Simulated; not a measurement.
# Li on the Zn site in Li₂ZnCl₄: how the atoms around it move

Li on the Zn site in Li₂ZnCl₄, a crystal with space group Fd3̄m: neutral, in a supercell of 56 atoms whose total spin moment was set to 1 μB. The atoms were relaxed with PBEsol.

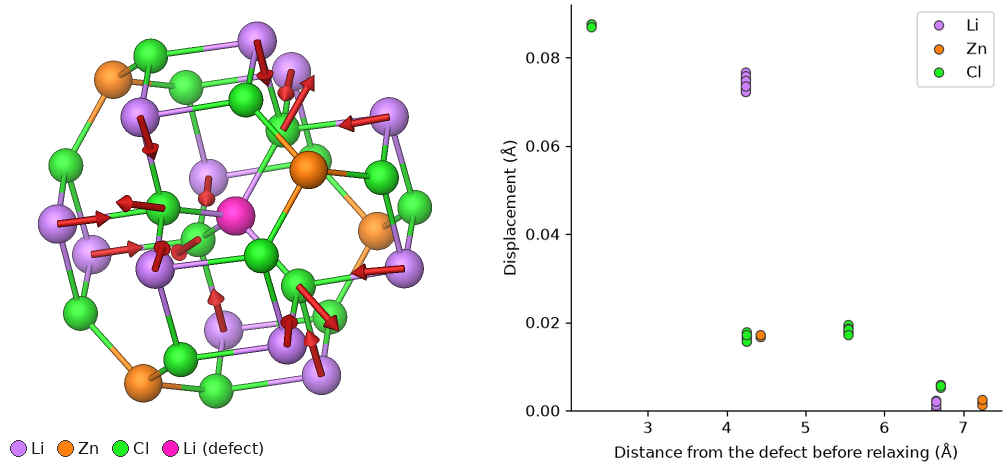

Left: the surroundings of the defect before relaxing, with arrows 17 times as long as the displacements. Right: how far each other atom moves.

The nearest neighbours of the Li atom are four Cl. Their distance from it grows from 2.28 to 2.36 Å on average. The largest displacement of another atom is 0.09 Å; beyond 5.1 Å, half the shortest distance between a defect and its periodic image, no atom moves by more than 0.02 Å.

Run time: 54 s on 4 threads of Arm Neoverse V2, shared host (relaxation of atoms, PBEsol, spin-polarised, Li17Zn7Cl32, 56 atoms, k-mesh 1×1×1, cutoff 420 eV).
